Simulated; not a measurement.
# Single-point calculation, with input and output: Li$_{3}$Hg

Li$_{3}$Hg (Fm-3m, 4 atoms in the cell), computed with DFT, PBE, plane waves, PAW, spin-orbit coupling.

The structure derives from an entry of the Crystallography Open Database.

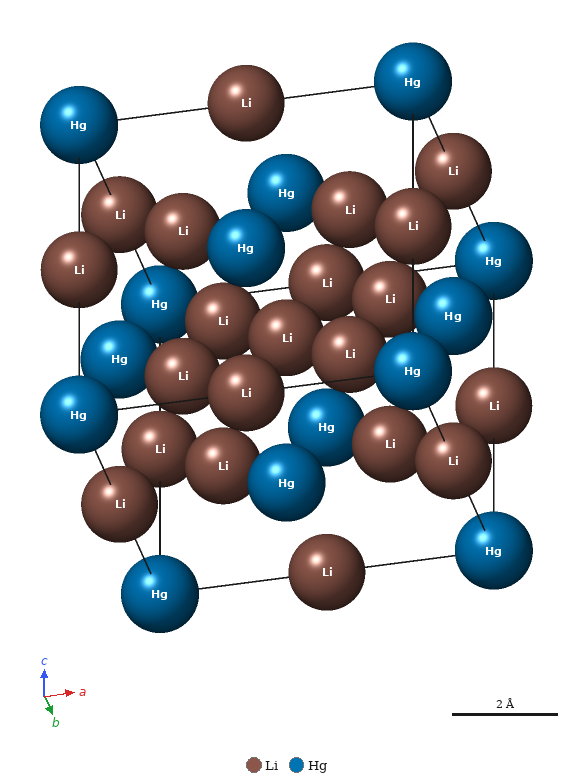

Figure 1. The input geometry (spheres-only view of the cell 4 times as large as that of the calculation, set on its symmetry axes, seen at an oblique angle).

## The input
```yaml
crystal:
  lattice:
    - [0.0, 3.2805002459, 3.2805002459]
    - [3.2805002459, 0.0, 3.2805002459]
    - [3.2805002459, 3.2805002459, 0.0]
  atoms:
    - { symbol: Li, position: [0.25, 0.25, 0.25] }
    - { symbol: Li, position: [0.75, 0.75, 0.75] }
    - { symbol: Li, position: [0.5, 0.5, 0.5] }
    - { symbol: Hg, position: [0.0, 0.0, 0.0] }
basis:
  ecutwfc: 420
  ecutrho_ratio: 4
  xc_grid: 3
kpoints:
  mp_grid: { grid: [5, 5, 5] }
hamiltonian:
  xc: pbe
scf:
  occupations: { method: gaussian, width: 0.05 }
output:
  forces: true
  stress: true
  write_density: true
  write_potential: true
  elf: true
  volumetric_format: npy
magnetization:
  noncollinear: true
  spin_orbit: true
```

Run on 8 threads of Arm Neoverse V2, 24 GiB of memory available, shared host.

Command:
```bash
dft run input.yaml --threads 8 --pin off --max-ram 15360MiB --backend cpu --events-out ev --progress --plain --runs-dir out
```

## The program's output
```
Engine: dft, aarch64-unknown-linux-gnu
Pseudopotentials: kind: paw_fr
Pseudopotential: Li, paw_fr, valence charge 3, recommended cutoff 420 eV (normal), Li.paw#standard-fr
Pseudopotential: Hg, paw_fr, valence charge 20, recommended cutoff 420 eV (normal), Hg.paw#standard-fr
Functional definition: PBE
  parameter kappa = 0.804
  parameter beta = 0.06672455060314922
  exchange = pbe_x(kappa = kappa, mu = beta*pi^2/3)
  correlation = pbe_c(beta = beta)
non-collinear run that drives no moment, with spin-orbit: no starting moment large enough to seed its density (crystal.atoms[].spin), no starting occupations that ask for one, no magnetisation constraint and no magnetic field, so the semilocal B_xc is pinned to zero
Crystal: 4 atoms, lattice volume = 70.607 Å³
Basis set: ecut = 420 eV, 1411 PW (Γ), exchange–correlation on 96×96×96 points (27 copies of the dense FFT grid, shifted against one another)
Bands: 38, of which v1, the nominal top of the filled ones, is band 29 counted from 1 (28 counted from 0)
Symmetry: 48 space group operations + 48 with time reversal
Magnetic group: BNS 225.117 (UNI 1619), of the structure as read, at distance tolerance 4.1e-5 Å
k-points: 10 of 125
Projection manifold: j_resolved (fully-relativistic pseudo-atomic orbitals)
Non-local potential: Li, projectors of the file, l = 0: 3, l = 1: 4, l = 2: 2
Non-local potential: Hg, projectors of the file, l = 0: 3, l = 1: 4, l = 2: 4, l = 3: 2
PAW form: soft (Blöchl's): semilocal exchange-correlation on the pseudo side does not see the compensation charge
PAW one-centre angular grid: Li, 110 points (default); XC on 64 Gauss nodes
PAW one-centre angular grid: Hg, 590 points (default); XC on 64 Gauss nodes
Initial density: superposition of atomic densities (chi_scale 0.1, normalization cell, long waves kept (reshape's long-wave potential 0.00 eV rms))
Initial wavefunctions: pseudopotential atomic-orbital guess
Functional: x = pbe(κ = 0.804, μ = 0.2195149727645171), c = pbe(β = 0.06672455060314922)
SCF iter   1: F=—  HF=-14471.483515 eV  |F-HF|=—  |Δ(HF+E_count)|=         —  Δρ=7.43e-2  dr2=7.58e0  dr2_m=0.00e0 (ungated)  ethr=3.10e-3  |M|=0.00e0 ∫|m|=0.00e0 μB  |m|>n=0.0e0 m-floor=0.0e0 τ_xc=0.0e0  β_m=0.30  ⟨swp⟩=10.1  Hψ=994  notcnv=0  defer=2
preconditioner: auto → none  [insulator: Δε(μ)=0.105 eV  Ē_g=7.299 eV  σ=0.050 eV  W_gap=0.71  n_scr=14 (ndim 8)  ℏωp=17.1 eV  f_vac=0.000  D(μ)=3.92/eV (n_scr^D=26)  ε∞_Penn≈6.5]
SCF iter   2: F=—  HF=-14469.422969 eV  |F-HF|=—  |Δ(HF+E_count)|=    2.06e0  Δρ=1.91e-2  dr2=1.62e-1  dr2_m=0.00e0 (ungated)  ethr=3.10e-3  |M|=0.00e0 ∫|m|=0.00e0 μB  |m|>n=0.0e0 m-floor=0.0e0 τ_xc=0.0e0  β_m=0.31  ⟨swp⟩=3.2  Hψ=429  notcnv=0  defer=42
preconditioner: auto → Kerker (q_TF=auto, 2.352 Å⁻¹)  [metal: Δε(μ)=0.021 eV  Ē_g=9.068 eV  σ=0.050 eV  W_gap=0.23  n_scr=14 (ndim 8)  ℏωp=17.1 eV  f_vac=0.000  D(μ)=7.76/eV (n_scr^D=112)]
spin=Noncollinear: Kerker preconditioning applied to the charge; magnetization (m_x, m_y, m_z) channels mix plain (no charge-response kernel on spin).
SCF iter   3: F=—  HF=-14469.370269 eV  |F-HF|=—  |Δ(HF+E_count)|=   5.27e-2  Δρ=1.32e-2  dr2=7.31e-2  dr2_m=0.00e0 (ungated)  ethr=5.60e-4  |M|=0.00e0 ∫|m|=0.00e0 μB  |m|>n=0.0e0 m-floor=0.0e0 τ_xc=0.0e0  β_m=0.58  ⟨swp⟩=2.0  Hψ=253  notcnv=0  defer=42
SCF iter   4: F=—  HF=-14469.332500 eV  |F-HF|=—  |Δ(HF+E_count)|=   3.78e-2  Δρ=1.35e-3  dr2=1.40e-3  dr2_m=0.00e0 (ungated)  ethr=2.52e-4  |M|=0.00e0 ∫|m|=0.00e0 μB  |m|>n=0.0e0 m-floor=0.0e0 τ_xc=0.0e0  β_m=0.79  ⟨swp⟩=2.2  Hψ=358  notcnv=0  defer=46
SCF iter   5: F=—  HF=-14469.332379 eV  |F-HF|=—  |Δ(HF+E_count)|=   1.20e-4  Δρ=4.38e-4  dr2=2.29e-4  dr2_m=0.00e0 (ungated)  ethr=4.82e-6  |M|=0.00e0 ∫|m|=0.00e0 μB  |m|>n=0.0e0 m-floor=0.0e0 τ_xc=0.0e0  β_m=0.89  ⟨swp⟩=2.0  Hψ=228  notcnv=0  defer=46
SCF iter   6: F=—  HF=-14469.332331 eV  |F-HF|=—  |Δ(HF+E_count)|=   4.81e-5  Δρ=1.19e-4  dr2=2.56e-5  dr2_m=0.00e0 (ungated)  ethr=7.91e-7  |M|=0.00e0 ∫|m|=0.00e0 μB  |m|>n=0.0e0 m-floor=0.0e0 τ_xc=0.0e0  β_m=0.95  ⟨swp⟩=1.8  Hψ=181  notcnv=0  defer=46
SCF iter   7: F=—  HF=-14469.332302 eV  |F-HF|=—  |Δ(HF+E_count)|=   2.92e-5  Δρ=3.22e-5  dr2=1.09e-6  dr2_m=0.00e0 (ungated)  ethr=8.84e-8  |M|=0.00e0 ∫|m|=0.00e0 μB  |m|>n=0.0e0 m-floor=0.0e0 τ_xc=0.0e0  β_m=0.97  ⟨swp⟩=2.0  Hψ=203  notcnv=0  defer=46
SCF iter   8: F=-14469.332302 eV  HF=-14469.332302 eV  |F-HF|=2.69e-8  |Δ(HF+E_count)|=   6.11e-8  Δρ=8.39e-6  dr2=6.35e-8  dr2_m=0.00e0 (ungated)  ethr=3.45e-10  |M|=0.00e0 ∫|m|=0.00e0 μB  |m|>n=0.0e0 m-floor=0.0e0 τ_xc=0.0e0  ⟨swp⟩=14.5  Hψ=1283  notcnv=0
SCF 1 converged in 8 iterations: F = -14469.332302 eV  dr2 = 6.35e-8
  greatest PAW one-centre occupation: 1.000 electrons in one spin orbital (limit 2), on the Hg atom at site 3 (counted from 0), in its partial waves of l = 0
SCF converged after 8 iterations
Magnetization: |M| = 0.0000 μB,  M = (+0.0000, +0.0000, +0.0000) μB
Absolute magnetization: 0.0000 μB (∫|m|)
  site 0: m = (+0.0000, +0.0000, +0.0000) μB, |m| = 0.0000 μB  (R = 1.17 Å)
  site 1: m = (+0.0000, +0.0000, +0.0000) μB, |m| = 0.0000 μB  (R = 1.17 Å)
  site 2: m = (+0.0000, +0.0000, +0.0000) μB, |m| = 0.0000 μB  (R = 1.17 Å)
  site 3: m = (+0.0000, +0.0000, +0.0000) μB, |m| = 0.0000 μB  (R = 1.17 Å)
Free energy (F): -14469.332302 eV
Harris-Foulkes:  -14469.332302 eV  (|F-HF|=2.69e-8)
Internal energy: -14469.320582 eV  (E = F + TS)
E sigma→0 (E₀):  -14469.326442 eV
Entropy (-TS):   -0.011721 eV (-2.930 meV/atom)
Fermi energy:    6.339364 eV
--- Per-component energies (eV) ---
  E_band       = -798.041606
  E_kinetic    = 669.307545
  E_local      = -3849.013215  (includes V_loc(G=0)·N_el)
  E_nonlocal   = -45.020257
  E_hartree    = 1601.013127
  E_xc         = -253.405758
  E_vxc        = -304.878110  (∫ρ·V_xc dr)
  E_paw        = -10035.938373  (= ΣΔE_a)
  E_vpaw       = -470.481391  (= ΣTr[D̂ρ^β])
  E_aug_tail   = 0.000873  (compensation charges beyond the density's cutoff)
  E_ewald      = -2556.264523
  E_smearing   = -0.011721  (= −TS)
  E_closure    = 0.000000  (closes the sum)
  Σ components = -14469.332302   (vs F -14469.332302, Δ=0.00e0)
--- Forces (eV/Å), atoms counted from 1 ---
  atom   1  Li     0.00000000     0.00000000     0.00000000
  atom   2  Li     0.00000000     0.00000000     0.00000000
  atom   3  Li     0.00000000     0.00000000    -0.00000000
  atom   4  Hg     0.00000000    -0.00000000     0.00000000
  max |Σ_I F_I| component: 4.16e-17 eV/Å
--- Stress (GPa, compression-positive) ---
       -0.581293      -0.000000       0.000000
       -0.000000      -0.581293      -0.000000
        0.000000      -0.000000      -0.581293
  P = ⅓ Tr σ = -0.5813 GPa (-5.813 kbar)
--- Band table (eV; the first three rows and the last of 10) ---
  k-point 0: bands = ["-108.7089", "-108.7089", "-70.7669", "-70.7669", "-52.4697", "-52.4697", "-52.4697", "-52.4697", "-40.2180", "-40.2180", "-39.8382", "-39.8382", "-39.8305", "-39.8305", "-1.8697", "-1.8697", "-1.8697", "-1.8697", "-0.1552", "-0.1552", "-0.1147", "-0.1147", "-0.0377", "-0.0377", "-0.0377", "-0.0377", "8.7093", "8.7093", "9.7140", "9.7140", "9.7140", "9.7140", "10.8315", "10.8315", "10.8315", "10.8315", "11.0032", "11.0032"]
  k-point 1: bands = ["-108.7089", "-108.7089", "-70.7669", "-70.7669", "-52.4697", "-52.4697", "-52.4697", "-52.4697", "-40.2177", "-40.2177", "-39.8376", "-39.8376", "-39.8313", "-39.8313", "-1.8680", "-1.8680", "-1.8497", "-1.8497", "-0.1327", "-0.1327", "-0.0631", "-0.0631", "-0.0126", "-0.0126", "0.2175", "0.2175", "6.6665", "6.6665", "8.6233", "8.6233", "9.0838", "9.0838", "10.9421", "10.9421", "11.1008", "11.1008", "11.1756", "11.1756"]
  k-point 2: bands = ["-108.7089", "-108.7089", "-70.7669", "-70.7669", "-52.4698", "-52.4698", "-52.4697", "-52.4697", "-40.2172", "-40.2172", "-39.8358", "-39.8358", "-39.8334", "-39.8334", "-1.8668", "-1.8668", "-1.8202", "-1.8202", "-0.1172", "-0.1172", "-0.0772", "-0.0772", "0.0319", "0.0319", "1.0493", "1.0493", "4.3190", "4.3190", "8.1682", "8.1682", "8.7593", "8.7593", "9.9033", "9.9033", "9.9974", "9.9974", "11.0538", "11.0538"]
  k-point 9: bands = ["-108.7089", "-108.7089", "-70.7669", "-70.7669", "-52.4698", "-52.4698", "-52.4698", "-52.4698", "-40.2170", "-40.2170", "-39.8354", "-39.8354", "-39.8340", "-39.8340", "-1.8384", "-1.8384", "-1.8198", "-1.8198", "-0.0798", "-0.0798", "-0.0259", "-0.0259", "0.0189", "0.0189", "1.5978", "1.5978", "4.8322", "4.8322", "5.5594", "5.5594", "6.3009", "6.3009", "10.4274", "10.4274", "11.9462", "11.9462", "12.1451", "12.1451"]
```

## File rho_z.tsv
```
# z_ang	rho[e/angstrom^3]	m_x[e/angstrom^3]	m_y[e/angstrom^3]	m_z[e/angstrom^3]	m_norm[e/angstrom^3]
# format = dft-planar-average/11
# lattice	0.000000000	3.280500246	3.280500246
# lattice	3.280500246	0.000000000	3.280500246
# lattice	3.280500246	3.280500246	0.000000000
# sites	4
# site	3	1.640250123	1.640250123	1.640250123
# site	3	4.920750369	4.920750369	4.920750369
# site	3	3.280500246	3.280500246	3.280500246
# site	80	0.000000000	0.000000000	0.000000000
0.000000	1.023616e0	0.000000e0	0.000000e0	0.000000e0	0.000000e0
0.144979	9.837911e-1	0.000000e0	0.000000e0	0.000000e0	0.000000e0
0.289958	8.750374e-1	0.000000e0	0.000000e0	0.000000e0	0.000000e0
0.434937	7.252961e-1	0.000000e0	0.000000e0	0.000000e0	0.000000e0
0.579916	5.731815e-1	0.000000e0	0.000000e0	0.000000e0	0.000000e0
0.724895	4.551120e-1	0.000000e0	0.000000e0	0.000000e0	0.000000e0
0.869874	3.861139e-1	0.000000e0	0.000000e0	0.000000e0	0.000000e0
1.014853	3.529887e-1	0.000000e0	0.000000e0	0.000000e0	0.000000e0
1.159832	3.242160e-1	0.000000e0	0.000000e0	0.000000e0	0.000000e0
1.304811	2.742046e-1	0.000000e0	0.000000e0	0.000000e0	0.000000e0
1.449790	2.053615e-1	0.000000e0	0.000000e0	0.000000e0	0.000000e0
1.594769	1.429479e-1	0.000000e0	0.000000e0	0.000000e0	0.000000e0
1.739748	1.137902e-1	0.000000e0	0.000000e0	0.000000e0	0.000000e0
1.884727	1.287403e-1	0.000000e0	0.000000e0	0.000000e0	0.000000e0
2.029706	1.748526e-1	0.000000e0	0.000000e0	0.000000e0	0.000000e0
2.174685	2.226938e-1	0.000000e0	0.000000e0	0.000000e0	0.000000e0
2.319664	2.428275e-1	0.000000e0	0.000000e0	0.000000e0	0.000000e0
2.464643	2.226938e-1	0.000000e0	0.000000e0	0.000000e0	0.000000e0
2.609622	1.748526e-1	0.000000e0	0.000000e0	0.000000e0	0.000000e0
2.754601	1.287403e-1	0.000000e0	0.000000e0	0.000000e0	0.000000e0
2.899580	1.137902e-1	0.000000e0	0.000000e0	0.000000e0	0.000000e0
3.044559	1.429479e-1	0.000000e0	0.000000e0	0.000000e0	0.000000e0
3.189538	2.053615e-1	0.000000e0	0.000000e0	0.000000e0	0.000000e0
3.334517	2.742046e-1	0.000000e0	0.000000e0	0.000000e0	0.000000e0
3.479496	3.242160e-1	0.000000e0	0.000000e0	0.000000e0	0.000000e0
3.624475	3.529887e-1	0.000000e0	0.000000e0	0.000000e0	0.000000e0
3.769454	3.861139e-1	0.000000e0	0.000000e0	0.000000e0	0.000000e0
3.914433	4.551120e-1	0.000000e0	0.000000e0	0.000000e0	0.000000e0
4.059412	5.731815e-1	0.000000e0	0.000000e0	0.000000e0	0.000000e0
4.204391	7.252961e-1	0.000000e0	0.000000e0	0.000000e0	0.000000e0
4.349370	8.750374e-1	0.000000e0	0.000000e0	0.000000e0	0.000000e0
4.494349	9.837911e-1	0.000000e0	0.000000e0	0.000000e0	0.000000e0
```

## File v_z.tsv
```
# z_ang	v_es[eV]	v_tot[eV]	b_x[eV]	b_y[eV]	b_z[eV]
# format = dft-planar-average/11
# xc	pbe
# density_cutoff_ev	1680
# datasets	Li=:simpson_from_first_knot:soft	Hg=:simpson_from_first_knot:soft
# lattice	0.000000000	3.280500246	3.280500246
# lattice	3.280500246	0.000000000	3.280500246
# lattice	3.280500246	3.280500246	0.000000000
# sites	4
# site	3	1.640250123	1.640250123	1.640250123
# site	3	4.920750369	4.920750369	4.920750369
# site	3	3.280500246	3.280500246	3.280500246
# site	80	0.000000000	0.000000000	0.000000000
0.000000	4.112977e-1	-1.002315e1	0.000000e0	0.000000e0	0.000000e0
0.144979	4.875071e-1	-9.860325e0	0.000000e0	0.000000e0	0.000000e0
0.289958	6.634843e-1	-9.507368e0	0.000000e0	0.000000e0	0.000000e0
0.434937	9.024719e-1	-9.052978e0	0.000000e0	0.000000e0	0.000000e0
0.579916	1.274191e0	-8.412089e0	0.000000e0	0.000000e0	0.000000e0
0.724895	1.837099e0	-7.561859e0	0.000000e0	0.000000e0	0.000000e0
0.869874	2.552438e0	-6.531886e0	0.000000e0	0.000000e0	0.000000e0
1.014853	3.308221e0	-5.430665e0	0.000000e0	0.000000e0	0.000000e0
1.159832	3.968187e0	-4.403912e0	0.000000e0	0.000000e0	0.000000e0
1.304811	4.481552e0	-3.498283e0	0.000000e0	0.000000e0	0.000000e0
1.449790	4.856214e0	-2.777159e0	0.000000e0	0.000000e0	0.000000e0
1.594769	5.076764e0	-2.297418e0	0.000000e0	0.000000e0	0.000000e0
1.739748	5.178071e0	-2.014158e0	0.000000e0	0.000000e0	0.000000e0
1.884727	5.205438e0	-1.902420e0	0.000000e0	0.000000e0	0.000000e0
2.029706	5.149835e0	-1.963790e0	0.000000e0	0.000000e0	0.000000e0
2.174685	5.024805e0	-2.150894e0	0.000000e0	0.000000e0	0.000000e0
2.319664	4.953823e0	-2.263562e0	0.000000e0	0.000000e0	0.000000e0
2.464643	5.024805e0	-2.150894e0	0.000000e0	0.000000e0	0.000000e0
2.609622	5.149835e0	-1.963790e0	0.000000e0	0.000000e0	0.000000e0
2.754601	5.205438e0	-1.902420e0	0.000000e0	0.000000e0	0.000000e0
2.899580	5.178071e0	-2.014158e0	0.000000e0	0.000000e0	0.000000e0
3.044559	5.076764e0	-2.297418e0	0.000000e0	0.000000e0	0.000000e0
3.189538	4.856214e0	-2.777159e0	0.000000e0	0.000000e0	0.000000e0
3.334517	4.481552e0	-3.498283e0	0.000000e0	0.000000e0	0.000000e0
3.479496	3.968187e0	-4.403912e0	0.000000e0	0.000000e0	0.000000e0
3.624475	3.308221e0	-5.430665e0	0.000000e0	0.000000e0	0.000000e0
3.769454	2.552438e0	-6.531886e0	0.000000e0	0.000000e0	0.000000e0
3.914433	1.837099e0	-7.561859e0	0.000000e0	0.000000e0	0.000000e0
4.059412	1.274191e0	-8.412089e0	0.000000e0	0.000000e0	0.000000e0
4.204391	9.024719e-1	-9.052978e0	0.000000e0	0.000000e0	0.000000e0
4.349370	6.634843e-1	-9.507368e0	0.000000e0	0.000000e0	0.000000e0
4.494349	4.875071e-1	-9.860325e0	0.000000e0	0.000000e0	0.000000e0
```

## Key numbers

```json
{"quantity": "outcome", "value": "converged"}
{"quantity": "space group (tolerance 0.01 Å)", "value": "Fm-3m (225)"}
{"quantity": "electrons treated", "value": "29"}
{"quantity": "free energy", "value": "−14469.3323 eV"}
{"quantity": "Fermi energy", "value": "6.339 eV"}
{"quantity": "net moment of the cell", "value": "0.00 μB"}
{"quantity": "integrated absolute moment", "value": "0.00 μB"}
{"quantity": "pressure", "value": "−0.58 GPa"}
{"quantity": "largest force (length of the vector)", "value": "under 0.001 eV/Å"}
{"quantity": "wall time", "value": "1.2 s (CPU time 7.1 s)"}
{"quantity": "peak memory", "value": "0.67 GiB"}
```

## Remarks

Settings chosen away from the usual ones: kpoints.mp_grid.grid = [5, 5, 5], basis.xc_grid = 3. These settings are looser than, or depart from, a standard set-up, so the numbers are not reference values for this system.
